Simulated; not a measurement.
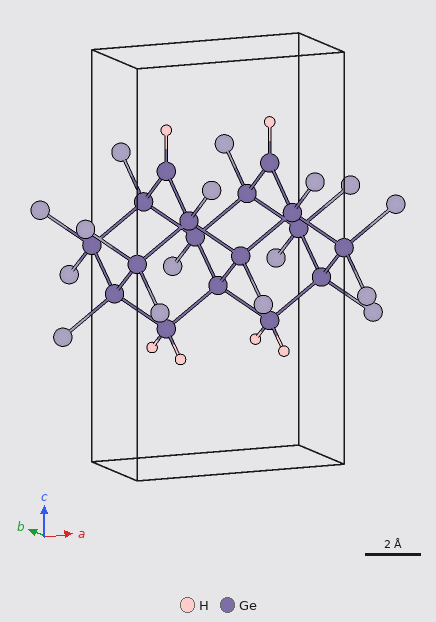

Fig. 1: The input geometry (ball-and-stick view of the 2 × 1 repeat of the cell, with the vacuum cut short, seen slightly off an axis; neighbours outside the cell are drawn fainter). An atom can appear more than once, as a periodic image.

**Run report: Ge5H3, geometry relaxation (part 1 of 2)**

System: Ge5H3 (slab, 8 atoms in the cell).
Method: DFT RPBE, scalar-relativistic, plane waves, PAW, no spin polarisation.

The structure derives from an entry of the Crystallography Open Database. The input holds or restrains some coordinates. Forces given for the steps count only the free coordinates.

**Output**
```
Engine: dft, x86_64-unknown-linux-gnu
Pseudopotentials: kind: paw
Pseudopotential: H, paw, valence charge 1, recommended cutoff 420 eV (normal), H.paw
Pseudopotential: Ge, paw, valence charge 14, recommended cutoff 420 eV (normal), Ge.paw
Functional definition: RPBE
  parameter kappa = 0.804
  parameter beta = 0.06672455060314922
  exchange = rpbe_x(kappa = kappa, mu = beta*pi^2/3)
  correlation = pbe_c(beta = beta)
Crystal: 8 atoms, lattice volume = 434.921 Å³
Basis set: ecut = 420 eV, 8469 PW (Γ), exchange–correlation on 60×60×360 points (8 copies of the dense FFT grid, shifted against one another)
Bands: 45, of which v1, the nominal top of the filled ones, is band 37 counted from 1 (36 counted from 0)
Symmetry: 4 space group operations
Space group: Pmm2 (ITA 25), of the structure as read, at distance tolerance 7.6e-5 Å
k-points: 16 of 49
Non-local potential: H, projectors of the file, l = 0: 2, l = 1: 1
Non-local potential: Ge, projectors of the file, l = 0: 2, l = 1: 2, l = 2: 3, l = 3: 1
PAW form: soft (Blöchl's): semilocal exchange-correlation on the pseudo side does not see the compensation charge
PAW frozen core: Ge, regenerated for the run's functional, and the local potential with it (the file was generated under x = pbe(κ = 0.804, μ = 0.2195149727645171), c = pbe(β = 0.06672455060314922))
PAW one-centre angular grid: H, 110 points (default); XC on 64 Gauss nodes
PAW one-centre angular grid: Ge, 590 points (default); XC on 64 Gauss nodes
Initial density: superposition of atomic densities (neutral atoms: chi_scale 0, normalization atom), corrected by the library's trained network
Initial wavefunctions: pseudopotential atomic-orbital guess
Functional: x = rpbe, c = pbe(β = 0.06672455060314922)
SCF iter   1: F=—  HF=-21549.693620 eV  |F-HF|=—  |Δ(HF+E_count)|=         —  Δρ=2.62e-3  dr2=7.19e-2  ethr=1.77e-3  p=-0.015 e·Å  D=-6.34e-3 V/Å  ΔV_dip=0.16 eV  dr2_dipole=6.07e-3  V_vac-E_F(+/−)=4.51/4.35 eV  ⟨swp⟩=7.2  Hψ=2935  notcnv=0
efield: sawtooth ramp at fractional position 0.9411 (placed from the atoms, in the widest stretch of the axis that holds none; the zero of the levels goes with the place), width 0.1000; the density the first Hamiltonian is built on has a dipole p = -0.015 e·Å; the dipole correction subtracts the counter field D = -6.34e-3 V/Å, which shifts the + side's vacuum level by +0.16 eV against the − side's; the planar-averaged density in the ramp window peaks in size at 1.4e-5 e/Å³
preconditioner: auto → LDOS  [insulator: Δε(μ)=0.125 eV  Ē_g=21.690 eV  σ=0.100 eV  W_gap=0.53  n_scr=60 (ndim 8)  ℏωp=15.2 eV  f_vac=0.636  D(μ)=2.41/eV (n_scr^D=8)  ε∞_Penn≈1.5  β→1.0]
SCF iter   2: F=—  HF=-21549.685532 eV  |F-HF|=—  |Δ(HF+E_count)|=   8.09e-3  Δρ=1.40e-3  dr2=1.79e-2  ethr=9.85e-5  p=-0.001 e·Å  D=-2.46e-4 V/Å  ΔV_dip=0.01 eV  dr2_dipole=1.63e-3  V_vac-E_F(+/−)=4.09/4.08 eV  ⟨swp⟩=2.0  Hψ=1508  notcnv=0  defer=58
SCF iter   3: F=—  HF=-21549.682080 eV  |F-HF|=—  |Δ(HF+E_count)|=   3.45e-3  Δρ=7.85e-4  dr2=6.13e-3  ethr=2.46e-5  p=0.003 e·Å  D=1.30e-3 V/Å  ΔV_dip=-0.03 eV  dr2_dipole=1.31e-3  V_vac-E_F(+/−)=4.10/4.13 eV  ⟨swp⟩=2.0  Hψ=1245  notcnv=0  defer=58
SCF iter   4: F=—  HF=-21549.679973 eV  |F-HF|=—  |Δ(HF+E_count)|=   2.11e-3  Δρ=2.40e-4  dr2=1.23e-3  ethr=8.40e-6  p=-0.000 e·Å  D=-8.85e-5 V/Å  ΔV_dip=0.00 eV  dr2_dipole=1.82e-4  V_vac-E_F(+/−)=4.07/4.07 eV  ⟨swp⟩=2.0  Hψ=1247  notcnv=0  defer=58
SCF iter   5: F=—  HF=-21549.679927 eV  |F-HF|=—  |Δ(HF+E_count)|=   4.60e-5  Δρ=9.21e-5  dr2=7.71e-5  ethr=1.69e-6  p=-0.001 e·Å  D=-2.70e-4 V/Å  ΔV_dip=0.01 eV  dr2_dipole=1.13e-5  V_vac-E_F(+/−)=4.07/4.06 eV  ⟨swp⟩=2.0  Hψ=753  notcnv=0  defer=57
SCF iter   6: F=-21549.680001 eV  HF=-21549.679987 eV  |F-HF|=1.38e-5  |Δ(HF+E_count)|=   5.94e-5  Δρ=3.71e-5  dr2=7.14e-6  ethr=3.08e-8  p=-0.001 e·Å  D=-5.59e-4 V/Å  ΔV_dip=0.01 eV  dr2_dipole=1.41e-7  V_vac-E_F(+/−)=4.07/4.06 eV  ⟨swp⟩=17.7  Hψ=7175  notcnv=0
SCF 1 converged in 6 iterations: F = -21549.680001 eV  dr2 = 7.14e-6
  greatest PAW one-centre occupation: 0.998 electrons in one spin orbital (limit 2), on the Ge atom at site 6 (counted from 0), in its partial waves of l = 2
relax step   1: F+E_penalty+E_count = -21549.68000061 eV  Δ(F+E_penalty+E_count) = +0.000e0 eV  max|allowed force component| = 1.552e0 eV/Å  Δτ_max = 0.0000 Å  (6 SCF iters, dr2 threshold 2.25e-5 eV, accepted)
Initial density: handed on by an earlier stage of this run
Initial wavefunctions: those handed on with the density
iter 1 solved again at ethr=1.27e-4 eV; its pass at ethr=3.10e-3 eV (dr2=9.26e-2 eV) is discarded
SCF iter   1: F=—  HF=-21549.777552 eV  |F-HF|=—  |Δ(HF+E_count)|=         —  Δρ=6.38e-3  dr2=9.52e-2  ethr=1.27e-4  p=-0.001 e·Å  D=-5.62e-4 V/Å  ΔV_dip=0.01 eV  dr2_dipole=4.19e-4  V_vac-E_F(+/−)=4.15/4.14 eV  ⟨swp⟩=1.1  Hψ=2542  notcnv=0  defer=46
efield: sawtooth ramp at fractional position 0.9411 (handed on by an earlier solve), width 0.1000; the density the first Hamiltonian is built on has a dipole p = -0.001 e·Å; the dipole correction subtracts the counter field D = -5.62e-4 V/Å, which shifts the + side's vacuum level by +0.01 eV against the − side's; the planar-averaged density in the ramp window peaks in size at 2.0e-5 e/Å³
preconditioner: auto → LDOS  [metal: Δε(μ)=0.089 eV  Ē_g=21.793 eV  σ=0.100 eV  W_gap=0.45  n_scr=60 (ndim 8)  ℏωp=15.2 eV  f_vac=0.643  D(μ)=1.78/eV (n_scr^D=6)  β→1.0]
SCF iter   2: F=—  HF=-21549.768884 eV  |F-HF|=—  |Δ(HF+E_count)|=   8.67e-3  Δρ=1.16e-3  dr2=7.55e-3  ethr=1.27e-4  p=0.002 e·Å  D=7.95e-4 V/Å  ΔV_dip=-0.02 eV  dr2_dipole=4.26e-5  V_vac-E_F(+/−)=4.09/4.11 eV  ⟨swp⟩=2.0  Hψ=907  notcnv=0  defer=46
SCF iter   3: F=—  HF=-21549.768098 eV  |F-HF|=—  |Δ(HF+E_count)|=   7.85e-4  Δρ=3.69e-4  dr2=1.36e-3  ethr=1.03e-5  p=-0.006 e·Å  D=-2.51e-3 V/Å  ΔV_dip=0.06 eV  dr2_dipole=3.74e-6  V_vac-E_F(+/−)=4.22/4.16 eV  ⟨swp⟩=2.0  Hψ=1284  notcnv=0  defer=48
SCF iter   4: F=—  HF=-21549.767895 eV  |F-HF|=—  |Δ(HF+E_count)|=   2.04e-4  Δρ=1.16e-4  dr2=1.36e-4  ethr=1.86e-6  p=-0.008 e·Å  D=-3.13e-3 V/Å  ΔV_dip=0.08 eV  dr2_dipole=3.22e-5  V_vac-E_F(+/−)=4.21/4.13 eV  ⟨swp⟩=2.0  Hψ=1269  notcnv=0  defer=50
SCF iter   5: F=-21549.767935 eV  HF=-21549.767917 eV  |F-HF|=1.80e-5  |Δ(HF+E_count)|=   2.20e-5  Δρ=4.10e-5  dr2=1.68e-5  ethr=1.37e-7  p=-0.006 e·Å  D=-2.62e-3 V/Å  ΔV_dip=0.07 eV  dr2_dipole=8.75e-7  V_vac-E_F(+/−)=4.20/4.14 eV  ⟨swp⟩=16.0  Hψ=6164  notcnv=0
SCF 2 converged in 5 iterations: F = -21549.767935 eV  dr2 = 1.68e-5
relax step   2: F+E_penalty+E_count = -21549.76793471 eV  Δ(F+E_penalty+E_count) = -8.793e-2 eV  max|allowed force component| = 3.706e-1 eV/Å  Δτ_max = 0.1927 Å  (5 SCF iters, dr2 threshold 1.00e-4 eV, accepted)
SCF iter   1: F=—  HF=-21549.783224 eV  |F-HF|=—  |Δ(HF+E_count)|=         —  Δρ=1.63e-3  dr2=6.39e-3  ethr=8.52e-5  p=-0.006 e·Å  D=-2.62e-3 V/Å  ΔV_dip=0.07 eV  dr2_dipole=9.43e-5  V_vac-E_F(+/−)=4.18/4.11 eV  ⟨swp⟩=3.0  Hψ=1311  notcnv=0  defer=56
efield: sawtooth ramp at fractional position 0.9411 (handed on by an earlier solve), width 0.1000; the density the first Hamiltonian is built on has a dipole p = -0.006 e·Å; the dipole correction subtracts the counter field D = -2.62e-3 V/Å, which shifts the + side's vacuum level by +0.07 eV against the − side's; the planar-averaged density in the ramp window peaks in size at 1.6e-5 e/Å³
preconditioner: auto → LDOS  [metal: Δε(μ)=0.065 eV  Ē_g=21.752 eV  σ=0.100 eV  W_gap=0.33  n_scr=60 (ndim 8)  ℏωp=15.2 eV  f_vac=0.640  D(μ)=2.13/eV (n_scr^D=6)  β→1.0]
SCF iter   2: F=—  HF=-21549.782432 eV  |F-HF|=—  |Δ(HF+E_count)|=   7.92e-4  Δρ=3.33e-4  dr2=5.94e-4  ethr=8.76e-6  p=-0.009 e·Å  D=-3.64e-3 V/Å  ΔV_dip=0.09 eV  dr2_dipole=6.88e-8  V_vac-E_F(+/−)=4.21/4.11 eV  ⟨swp⟩=2.0  Hψ=1123  notcnv=0  defer=56
SCF iter   3: F=—  HF=-21549.782339 eV  |F-HF|=—  |Δ(HF+E_count)|=   9.26e-5  Δρ=7.37e-5  dr2=4.65e-5  ethr=8.14e-7  p=-0.007 e·Å  D=-2.98e-3 V/Å  ΔV_dip=0.08 eV  dr2_dipole=1.06e-6  V_vac-E_F(+/−)=4.18/4.10 eV  ⟨swp⟩=2.0  Hψ=1156  notcnv=0  defer=56
iter 4 did not close the SCF: its close was put off until two iterations running show no level that it waits for move by more than its bar (scf_convergence_deferred on its scf_iter line)
SCF iter   4: F=-21549.782329 eV  HF=-21549.782335 eV  |F-HF|=5.68e-6  |Δ(HF+E_count)|=   4.44e-6  Δρ=2.55e-5  dr2=7.84e-6  ethr=1.18e-8  p=-0.007 e·Å  D=-2.72e-3 V/Å  ΔV_dip=0.07 eV  dr2_dipole=1.64e-6  V_vac-E_F(+/−)=4.18/4.11 eV  ⟨swp⟩=18.1  Hψ=7212  notcnv=0
SCF iter   5: F=-21549.782336 eV  HF=-21549.782335 eV  |F-HF|=8.05e-7  |Δ(HF+E_count)|=   4.33e-7  Δρ=8.88e-6  dr2=8.19e-7  ethr=1.07e-8  p=-0.007 e·Å  D=-2.81e-3 V/Å  ΔV_dip=0.07 eV  dr2_dipole=1.15e-7  V_vac-E_F(+/−)=4.18/4.11 eV  ⟨swp⟩=10.4  Hψ=5430  notcnv=0
SCF 3 converged in 5 iterations: F = -21549.782336 eV  dr2 = 8.19e-7
relax step   3: F+E_penalty+E_count = -21549.78233621 eV  Δ(F+E_penalty+E_count) = -1.440e-2 eV  max|allowed force component| = 4.168e-2 eV/Å  Δτ_max = 0.0446 Å  (5 SCF iters, dr2 threshold 8.58e-6 eV, accepted)
SCF iter   1: F=—  HF=-21549.782342 eV  |F-HF|=—  |Δ(HF+E_count)|=         —  Δρ=1.56e-4  dr2=6.25e-5  ethr=8.08e-7  p=-0.007 e·Å  D=-2.81e-3 V/Å  ΔV_dip=0.07 eV  dr2_dipole=4.04e-7  V_vac-E_F(+/−)=4.18/4.10 eV  ⟨swp⟩=2.1  Hψ=1178  notcnv=0  defer=6
efield: sawtooth ramp at fractional position 0.9411 (handed on by an earlier solve), width 0.1000; the density the first Hamiltonian is built on has a dipole p = -0.007 e·Å; the dipole correction subtracts the counter field D = -2.81e-3 V/Å, which shifts the + side's vacuum level by +0.07 eV against the − side's; the planar-averaged density in the ramp window peaks in size at 1.6e-5 e/Å³
preconditioner: auto → LDOS  [metal: Δε(μ)=0.062 eV  Ē_g=21.750 eV  σ=0.100 eV  W_gap=0.32  n_scr=60 (ndim 8)  ℏωp=15.2 eV  f_vac=0.641  D(μ)=2.17/eV (n_scr^D=6)  β→1.0]
SCF iter   2: F=—  HF=-21549.782447 eV  |F-HF|=—  |Δ(HF+E_count)|=   1.04e-4  Δρ=3.19e-5  dr2=5.28e-6  ethr=8.56e-8  p=-0.007 e·Å  D=-2.94e-3 V/Å  ΔV_dip=0.08 eV  dr2_dipole=8.16e-9  V_vac-E_F(+/−)=4.18/4.10 eV  ⟨swp⟩=2.0  Hψ=1057  notcnv=0  defer=6
SCF iter   3: F=—  HF=-21549.782448 eV  |F-HF|=—  |Δ(HF+E_count)|=   1.14e-6  Δρ=8.07e-6  dr2=4.34e-7  ethr=7.24e-9  p=-0.007 e·Å  D=-2.85e-3 V/Å  ΔV_dip=0.07 eV  dr2_dipole=3.48e-8  V_vac-E_F(+/−)=4.18/4.10 eV  ⟨swp⟩=2.0  Hψ=1149  notcnv=0  defer=6
SCF iter   4: F=—  HF=-21549.782448 eV  |F-HF|=—  |Δ(HF+E_count)|=   3.37e-7  Δρ=3.98e-6  dr2=1.36e-7  ethr=1.37e-10  p=-0.007 e·Å  D=-2.87e-3 V/Å  ΔV_dip=0.07 eV  dr2_dipole=6.80e-9  V_vac-E_F(+/−)=4.18/4.10 eV  ⟨swp⟩=14.2  Hψ=5475  notcnv=0
SCF iter   5: F=-21549.782449 eV  HF=-21549.782449 eV  |F-HF|=2.41e-8  |Δ(HF+E_count)|=   1.05e-7  Δρ=2.01e-6  dr2=2.76e-8  ethr=1.37e-10  p=-0.007 e·Å  D=-2.87e-3 V/Å  ΔV_dip=0.07 eV  dr2_dipole=1.68e-9  V_vac-E_F(+/−)=4.18/4.10 eV  ⟨swp⟩=10.2  Hψ=5064  notcnv=0
SCF 4 converged in 5 iterations: F = -21549.782449 eV  dr2 = 2.76e-8
relax step   4: F+E_penalty+E_count = -21549.78244857 eV  Δ(F+E_penalty+E_count) = -1.124e-4 eV  max|allowed force component| = 4.274e-3 eV/Å  Δτ_max = 0.0047 Å  (5 SCF iters, accepted)
```

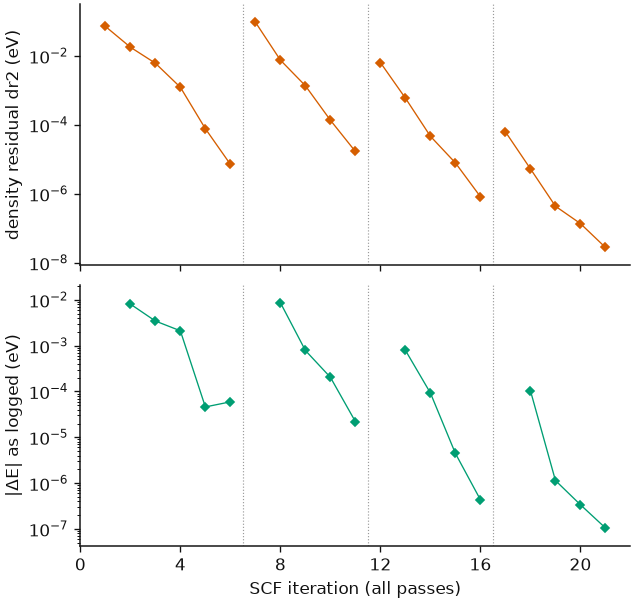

Fig. 2: Convergence of the self-consistent field: density residual dr2 and size of the energy change against the SCF iteration. The dotted lines part the SCF passes of the relaxation: geometry steps, rejected trials and re-solves on a re-selected basis. The passes take 6, 5, 5 and 5 iterations.

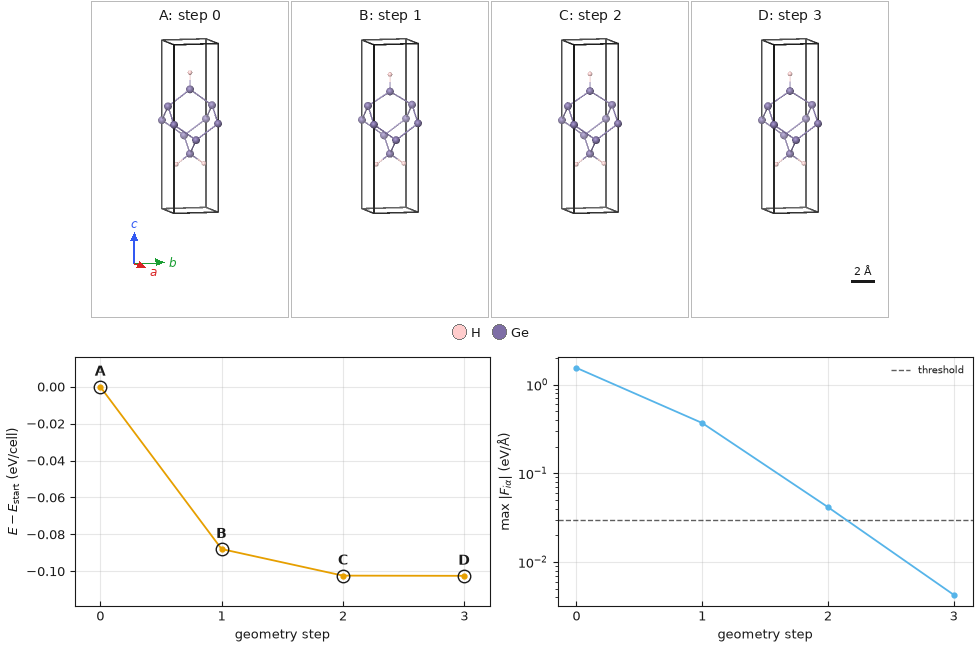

Fig. 3: Frames of the restrained relaxation (ball-and-stick view of the cell of the calculation, with the vacuum cut short, seen slightly off an axis) above the curves, on which the letters mark them (the first geometry is step 0 here and step 1 in the log).

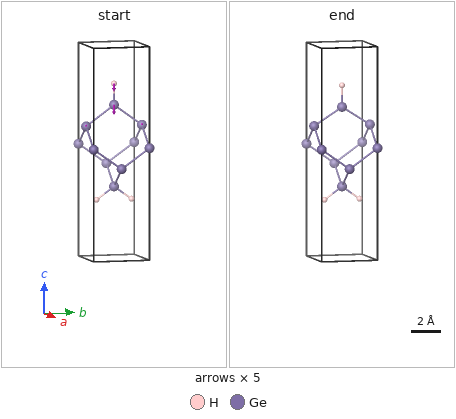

Fig. 4: Before (left) and after (right) the restrained relaxation, at one scale (ball-and-stick view of the cell of the calculation, with the vacuum cut short, seen slightly off an axis). The pink arrows give the displacements, magnified 5 times. The energy falls by 0.102 eV per cell of the calculation in 3 geometry steps. Largest force component: 1.6 eV/Å at the start, 0.0043 eV/Å at the end. The atom that moves furthest is Ge7 (0.15 Å). Largest moves by element: Ge 0.15 Å, H 0.12 Å. The cell stays as it was. Among the contacts that change: Ge6–Ge7 2.536 → 2.438 Å, Ge7–H8 1.520 → 1.551 Å, Ge5–Ge6 2.518 → 2.534 Å. Among the angles that change: Ge7–Ge6–Ge7 108.3° → 115.0°, Ge6–Ge7–H8 125.9° → 122.5°. (Atoms are counted from 1 in the order of the input.)

The RPBE relaxation behind this (8 atoms in its input) took 4 min of wall time on one thread of Intel Xeon at 2.5 GHz (Skylake/Cascade Lake), with a peak memory of 0.65 GiB. Launch command: `dft run input.yaml --threads 1 --pin off --max-ram 2560MiB --backend cpu --events-out ev --progress --plain --runs-dir out`. The host was shared with other jobs. The program was a development build.
